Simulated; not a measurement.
# How the atoms of KI vibrate

KI in the hexagonal space group P6₃/mmc. Drawn are two of the zone-centre modes. The arrows give direction and relative size of each atom's displacement. Modes computed with LDA by linear response, at the computed lattice constants.

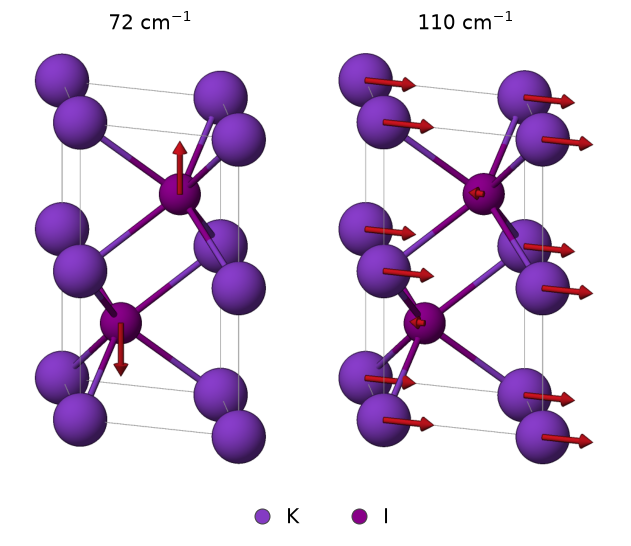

- The mode at 72 cm⁻¹: the K atoms stay at rest and the I atoms move. It absorbs no infrared light.
- The mode at 110 cm⁻¹ is twofold, so the motion can also point elsewhere; in it K has 76 % of the kinetic energy. It absorbs infrared light.
- The electric field that a polar vibration sets up near the zone centre splits off a longitudinal mode at a higher frequency, which isn't drawn here.

This is not the usual form of KI, which has the space group Fm3̄m.

Measured cost: 3.3 min on 2 threads of Arm Neoverse V2, shared host (DFPT phonons, LDA, KI, 4 atoms, k-mesh 6×6×4, cutoff 420 eV).
